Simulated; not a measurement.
**Nudged elastic band of SiH₅Cl₂OF**

The run: nudged elastic band of SiH₅Cl₂OF. Method and program: RKS PBE0-D4/def2-SVP.

Figures and captions count atoms from 1; the log counts them from 0 in places.

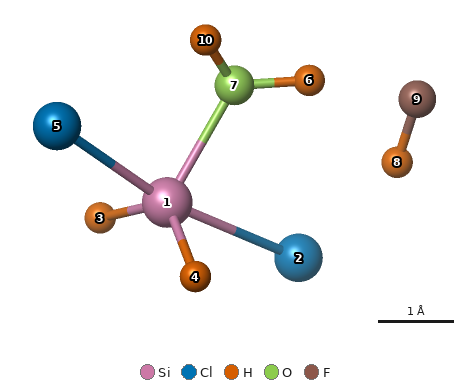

Fig. 1: The starting structure (ball-and-stick view, seen at a tilt; atoms are numbered from 1 in the order of the input).

The input:
```yaml
crystal:
  periodic: [false, false, false]
  atoms:
    - {symbol: Si, position_ang: [-0.893854, 0.615210, -0.362220]}
    - {symbol: Cl, position_ang: [-0.753134, -1.622823, -0.931791]}
    - {symbol: H, position_ang: [-1.099277, 0.921849, -1.780473]}
    - {symbol: H, position_ang: [-1.923346, 0.275915, 0.626042]}
    - {symbol: Cl, position_ang: [-0.671507, 2.685313, 0.274542]}
    - {symbol: H, position_ang: [1.207650, -0.459978, 0.461505]}
    - {symbol: O, position_ang: [0.815202, 0.425479, 0.177994]}
    - {symbol: H, position_ang: [0.716245, -2.128903, 0.152700]}
    - {symbol: F, position_ang: [1.488842, -1.915080, 0.706108]}
    - {symbol: H, position_ang: [1.113379, 1.203218, 0.675494]}
basis:
  gaussian: {orbitals: def2-SVP}
hamiltonian: {xc: pbe0, dispersion: d4}
neb:
  images: 5
  climbing: true
  max_iterations: 40
  initial_path: idpp
  final_atoms:
    - {symbol: Si, position_ang: [-0.748311, 1.093978, -0.205865]}
    - {symbol: Cl, position_ang: [-0.974759, -2.533636, -0.380868]}
    - {symbol: H, position_ang: [-0.589273, 0.570632, -1.570073]}
    - {symbol: H, position_ang: [-1.959247, 0.641282, 0.502532]}
    - {symbol: Cl, position_ang: [-0.813895, 3.139539, -0.253475]}
    - {symbol: H, position_ang: [1.518263, -0.645836, 0.188166]}
    - {symbol: O, position_ang: [0.626283, 0.628385, 0.606531]}
    - {symbol: H, position_ang: [0.307421, -2.347759, -0.319288]}
    - {symbol: F, position_ang: [1.900401, -1.474273, -0.080545]}
    - {symbol: H, position_ang: [0.733317, 0.927887, 1.512785]}
```

Launched with:
```bash
dft run in.yaml --threads 8 --pin off --events-out ev --progress --plain --max-ram 19148MiB
```

What the program printed:
```
Functional definition: PBE0
  name "PBE0"
  cite "Adamo & Barone, J. Chem. Phys. 110, 6158 (1999) doi:10.1063/1.478522"
  cite "Perdew, Burke & Ernzerhof, Phys. Rev. Lett. 77, 3865 (1996) doi:10.1103/PhysRevLett.77.3865"
  parent pbe
  parameter a = 0.25
  parameter kappa = 0.804
  parameter beta = 0.06672455060314922
  exchange = (1 - a)*pbe_x(kappa = kappa, mu = beta*pi^2/3) + a*exact_x
  correlation = pbe_c(beta = beta)
1076 factors; integrals over basis functions are off by at most 5.9e-4 eV
mean field evaluation 1: about -37737.5815 eV, gradient 4.2e1 eV
mean field evaluation 2: about -37736.4094 eV, gradient 5.0e1 eV
mean field evaluation 4: about -37740.4250 eV, gradient 1.3e0 eV
mean field evaluation 8: about -37740.4390 eV, gradient 2.9e-2 eV
mean field -37740.43901283 eV, -1386.9355523332 hartree, gradient 5.8e-5 eV, S^2 0.000000; 0 other end points of the search recorded, 0 dependent functions left out
the calculation of the forces begins
reference -37740.43903522 eV, -1386.9355531558 hartree; 35, 35 occupied and 72, 72 virtual orbitals, 1076 factors
1078 factors; integrals over basis functions are off by at most 1.2e-3 eV
mean field evaluation 16: about -37733.5978 eV, gradient 6.5e1 eV
mean field -37740.74037887 eV, -1386.9466273309 hartree, gradient 8.3e-6 eV, S^2 0.000000; 0 other end points of the search recorded, 0 dependent functions left out
[... from here on the field's lines of each further geometry are left out, up to the last ...]
WARN: NEB end point (image 0): max|allowed force component| = 4.669e-1 eV/Å (the criterion of neb.relax_end_points is 1.000e-2). That is over neb.f_tol: it is no minimum, so the barrier can be far off. Relax it first
WARN: NEB end point (image 6): max|allowed force component| = 4.763e-1 eV/Å (the criterion of neb.relax_end_points is 1.000e-2). That is over neb.f_tol: it is no minimum, so the barrier can be far off. Relax it first
NEB iter   1: max|band force component| = 2.595e0 eV/Å  barrier→ = 0.7056 eV  barrier← = 0.9831 eV  Δτ_max = 0.2000 Å  (180 SCF iters)
NEB iter   2: max|band force component| = 1.752e0 eV/Å  barrier→ = 0.2017 eV  barrier← = 0.4792 eV  Δτ_max = 0.1539 Å  (139 SCF iters)
NEB iter   3: max|band force component| = 6.882e-1 eV/Å  barrier→ = 0.1080 eV  barrier← = 0.3855 eV  Δτ_max = 0.0624 Å  (140 SCF iters)
NEB iter   4: max|band force component| = 8.123e-1 eV/Å  barrier→ = 0.0795 eV  barrier← = 0.3571 eV  Δτ_max = 0.0314 Å  (141 SCF iters)
NEB iter   5: max|band force component| = 4.975e-1 eV/Å  barrier→ = 0.0658 eV  barrier← = 0.3434 eV  CI = image 2  Δτ_max = 0.0625 Å  (141 SCF iters)
NEB iter   6: max|band force component| = 4.844e-1 eV/Å  barrier→ = 0.0664 eV  barrier← = 0.3440 eV  CI = image 2  Δτ_max = 0.0313 Å  (141 SCF iters)
NEB iter   7: max|band force component| = 1.904e-1 eV/Å  barrier→ = 0.0677 eV  barrier← = 0.3453 eV  CI = image 2  Δτ_max = 0.0627 Å  (140 SCF iters)
NEB iter   8: max|band force component| = 1.574e-1 eV/Å  barrier→ = 0.0688 eV  barrier← = 0.3463 eV  CI = image 2  Δτ_max = 0.0626 Å  (140 SCF iters)
NEB iter   9: max|band force component| = 1.282e-1 eV/Å  barrier→ = 0.0691 eV  barrier← = 0.3466 eV  CI = image 2  Δτ_max = 0.0567 Å  (141 SCF iters)
NEB iter  10: max|band force component| = 8.498e-2 eV/Å  barrier→ = 0.0692 eV  barrier← = 0.3467 eV  CI = image 2  Δτ_max = 0.0095 Å  (133 SCF iters)
NEB iter  11: max|band force component| = 5.184e-2 eV/Å  barrier→ = 0.0692 eV  barrier← = 0.3467 eV  CI = image 2  Δτ_max = 0.0339 Å  (120 SCF iters)
NEB iter  12: max|band force component| = 1.213e-1 eV/Å  barrier→ = 0.0692 eV  barrier← = 0.3467 eV  CI = image 2  Δτ_max = 0.0171 Å  (125 SCF iters)
the calculation of the forces begins
reference -37740.74879080 eV, -1386.9469364635 hartree; 35, 35 occupied and 72, 72 virtual orbitals, 1078 factors
these checks for a lower state are left out or cut short: stability, starts, cluster_reference, orbital_swaps, neighbouring_geometries, increment
1078 factors; integrals over basis functions are off by at most 1.2e-3 eV
mean field -37740.75321110 eV, -1386.9470989066 hartree, gradient 2.1e-6 eV, S^2 0.000000; 0 other end points of the search recorded, 0 dependent functions left out
the calculation of the forces begins
reference -37740.75323441 eV, -1386.9470997631 hartree; 35, 35 occupied and 72, 72 virtual orbitals, 1078 factors
NEB iter  13: max|band force component| = 3.538e-2 eV/Å  barrier→ = 0.0692 eV  barrier← = 0.3467 eV  CI = image 2  CI's point: of a kind that is not told: the force calls were inconclusive, a negative curvature could not be distinguished from the path's own, the only one lies far off the path, or fixed occupations may fill a level only in part  Δτ_max = 0.0000 Å  (868 SCF iters)
```

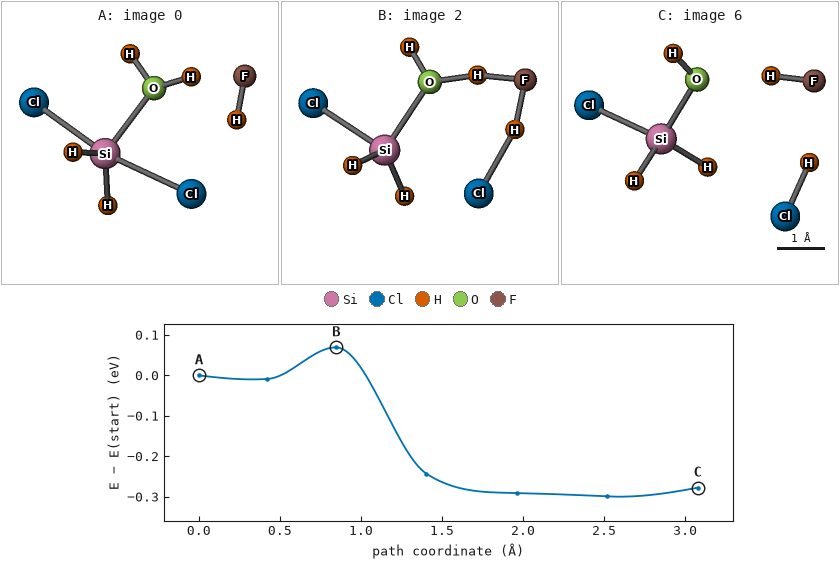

Fig. 2: Images of the last band (counted from 0; ball-and-stick, seen at a tilt) above the energy along the path; the line is a cubic interpolation that uses the forces. The highest image is number 2, 0.069 eV above the start and 0.347 eV above the end (the climbing image); the end lies 0.278 eV below the start. The path is 3.08 Å long. The band converged in 13 iterations. The end points carry forces over 0.1 eV/Å, so they aren't fully relaxed minima and the barriers are approximate.

```
WARN: NEB: the barrier is in doubt: the climbing image shows signs of a second negative curvature. Check it with more images (neb.images), a lower neb.f_tol or relaxed end points
Total energy: -37740.57021203 eV, -1386.9403738147 hartree
Atom 0 at    -0.870639     0.741321    -0.267624 Å, force    -0.000534     0.001520     0.000608 eV/Å
Atom 1 at    -0.820772    -1.786262    -0.772750 Å, force     0.002396    -0.002903     0.000751 eV/Å
Atom 2 at    -0.917819     0.827730    -1.735887 Å, force     0.001380     0.002079     0.001081 eV/Å
Atom 3 at    -2.009710     0.346346     0.576326 Å, force     0.000765     0.000090     0.000253 eV/Å
Atom 4 at    -0.662310     2.796191     0.259422 Å, force    -0.000850    -0.001008    -0.001229 eV/Å
Atom 5 at     1.243037    -0.652004     0.464546 Å, force     0.001110    -0.004475    -0.000024 eV/Å
Atom 6 at     0.719746     0.372193     0.407625 Å, force    -0.001925     0.001206    -0.000951 eV/Å
Atom 7 at     0.605114    -2.012991    -0.115382 Å, force    -0.003593    -0.001064    -0.000701 eV/Å
Atom 8 at     1.560449    -1.785782     0.399865 Å, force     0.000364     0.002385    -0.000418 eV/Å
Atom 9 at     1.153103     1.153459     0.783759 Å, force     0.000887     0.002170     0.000631 eV/Å
Dipole moment:     0.351021     0.233044     0.218698 e Å
```

The last band as extended XYZ (Å, eV, eV/Å):
```
10
Properties=species:S:1:pos:R:3:forces:R:3 image=0 energy=-37740.63936
Si   -0.8939    0.6152   -0.3622   -0.4669   0.0271  -0.1972
Cl   -0.7531   -1.6228   -0.9318    0.0473  -0.0466  -0.0094
H    -1.0993    0.9218   -1.7805   -0.0303   0.0217  -0.1629
H    -1.9233    0.2759    0.6260   -0.1108  -0.0531   0.1243
Cl   -0.6715    2.6853    0.2745    0.0833   0.1175   0.0687
H     1.2076   -0.4600    0.4615    0.1473  -0.2954   0.0548
O     0.8152    0.4255    0.1780    0.2777  -0.0975  -0.0020
H     0.7162   -2.1289    0.1527    0.0477  -0.0023   0.0299
F     1.4888   -1.9151    0.7061   -0.0733   0.1227  -0.0257
H     1.1134    1.2032    0.6755    0.0781   0.2060   0.1195
10
Properties=species:S:1:pos:R:3:forces:R:3 image=1 energy=-37740.64817
Si   -0.9317    0.6391   -0.3343   -0.0095  -0.0426  -0.0092
Cl   -0.8415   -1.6452   -0.7959   -0.0044   0.0203  -0.0055
H    -1.0337    0.8926   -1.7827   -0.0062   0.0100  -0.0017
H    -2.0560    0.3771    0.5835   -0.0005   0.0068   0.0031
Cl   -0.6133    2.7139    0.2615    0.0026   0.0016   0.0041
H     1.2261   -0.5124    0.4769    0.0018   0.0069  -0.0074
O     0.7478    0.3789    0.3290    0.0037   0.0235   0.0021
H     0.7810   -2.1161    0.0196    0.0037  -0.0115  -0.0035
F     1.6092   -1.9054    0.4937    0.0033  -0.0040   0.0201
H     1.1124    1.1777    0.7488    0.0055  -0.0111  -0.0021
10
Properties=species:S:1:pos:R:3:forces:R:3 image=2 energy=-37740.57019
Si   -0.8706    0.7413   -0.2676   -0.0005   0.0015   0.0006
Cl   -0.8208   -1.7863   -0.7728    0.0024  -0.0029   0.0008
H    -0.9178    0.8277   -1.7359    0.0014   0.0021   0.0011
H    -2.0097    0.3463    0.5763    0.0008   0.0001   0.0003
Cl   -0.6623    2.7962    0.2594   -0.0008  -0.0010  -0.0012
H     1.2430   -0.6520    0.4645    0.0011  -0.0045   0.0000
O     0.7197    0.3722    0.4076   -0.0019   0.0012  -0.0010
H     0.6051   -2.0130   -0.1154   -0.0036  -0.0011  -0.0007
F     1.5604   -1.7858    0.3999    0.0004   0.0024  -0.0004
H     1.1531    1.1535    0.7838    0.0009   0.0022   0.0006
10
Properties=species:S:1:pos:R:3:forces:R:3 image=3 energy=-37740.88238
Si   -0.8280    0.9411   -0.2074    0.0214   0.1133   0.0331
Cl   -0.8347   -2.0058   -0.8391    0.0012  -0.1495  -0.0305
H    -0.8878    0.8477   -1.6797    0.0061  -0.0023   0.0329
H    -1.9614    0.3731    0.5495    0.0290   0.0073  -0.0145
Cl   -0.7431    2.9668    0.2647   -0.0704   0.1057  -0.0113
H     1.3668   -0.8558    0.4923    0.0813  -0.1174   0.0176
O     0.6793    0.4467    0.4135   -0.0234   0.0525  -0.0002
H     0.3654   -2.1231   -0.2631   -0.1340  -0.0655  -0.0810
F     1.6815   -1.7765    0.4644    0.0906   0.0183   0.0485
H     1.1623    1.1859    0.8049   -0.0018   0.0377   0.0053
10
Properties=species:S:1:pos:R:3:forces:R:3 image=4 energy=-37740.93007
Si   -0.7746    1.0428   -0.1791    0.0043  -0.0046   0.0013
Cl   -0.9768   -2.2139   -0.7967   -0.0048  -0.0040   0.0004
H    -0.7490    0.8041   -1.6354    0.0017  -0.0009   0.0005
H    -1.9371    0.4808    0.5397   -0.0008   0.0030  -0.0012
Cl   -0.7667    3.0861    0.1630   -0.0010   0.0033  -0.0023
H     1.4206   -0.8652    0.3923   -0.0009   0.0100  -0.0011
O     0.6871    0.5155    0.4967   -0.0065   0.0097   0.0042
H     0.2609   -2.2451   -0.3539    0.0013  -0.0023  -0.0001
F     1.7383   -1.7611    0.2827    0.0063  -0.0118  -0.0058
H     1.0974    1.1562    1.0906    0.0004  -0.0024   0.0040
10
Properties=species:S:1:pos:R:3:forces:R:3 image=5 energy=-37740.93845
Si   -0.7287    1.0771   -0.1734    0.0038   0.0030   0.0031
Cl   -1.0680   -2.2473   -0.6703    0.0018  -0.0060   0.0059
H    -0.6267    0.7291   -1.6033    0.0037  -0.0023   0.0018
H    -1.9418    0.5953    0.5225   -0.0003   0.0041   0.0000
Cl   -0.6878    3.1328    0.0452    0.0013   0.0020  -0.0049
H     1.4532   -0.8263    0.2641    0.0023  -0.0003  -0.0052
O     0.6833    0.5137    0.5680   -0.0009  -0.0006  -0.0003
H     0.2157   -2.2256   -0.3929   -0.0050  -0.0030  -0.0029
F     1.7662   -1.7045    0.0524    0.0020   0.0069  -0.0062
H     0.9348    0.9558    1.3877   -0.0086  -0.0037   0.0086
10
Properties=species:S:1:pos:R:3:forces:R:3 image=6 energy=-37740.91691
Si   -0.6525    1.1640   -0.1363   -0.4487  -0.0398  -0.2952
Cl   -1.1668   -2.4101   -0.5869   -0.1783   0.0174  -0.0167
H    -0.5040    0.7308   -1.5330    0.0105  -0.0519  -0.1288
H    -1.9124    0.7617    0.5147   -0.1260  -0.0464   0.0632
Cl   -0.5515    3.2060   -0.0315    0.0362   0.3142   0.0190
H     1.4563   -0.7806    0.1659    0.0143  -0.0556  -0.0273
O     0.6604    0.5286    0.6629    0.4763  -0.2728   0.1361
H     0.1243   -2.3353   -0.4891    0.2640   0.1045   0.0543
F     1.7765   -1.6157   -0.1575   -0.0871   0.0064  -0.0051
H     0.7698    0.7510    1.5908    0.0386   0.0241   0.2005
```

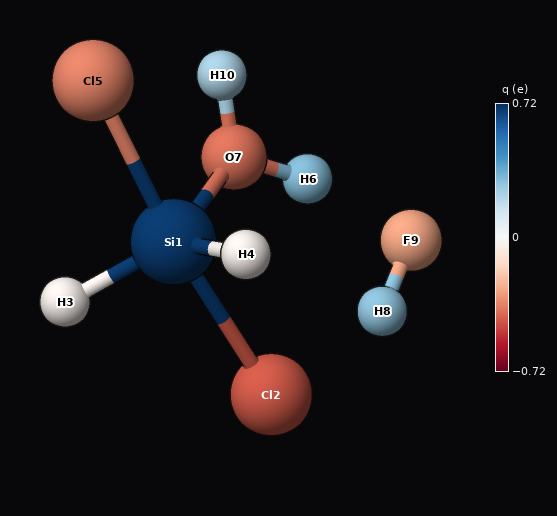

Fig. 3: Mulliken charges, as the colour of each atom (ball-and-stick view, seen at a tilt; atoms are numbered from 1 in the order of the input). By element: Si +0.69, Cl −0.44 to −0.35, H −0.03 to +0.30, O −0.39 and F −0.28 e.

Key numbers:

```csv
quantity,value
outcome,converged
"highest image above the start",0.069 eV
"highest image above the end",0.347 eV
dipole moment (one image of the band),2.28 D
hardware,"8 threads of Intel Xeon @ 2.80GHz, 23 GiB of memory available, shared host"
wall time,71 s (CPU time 7.5 min)
peak memory,0.58 GiB
```
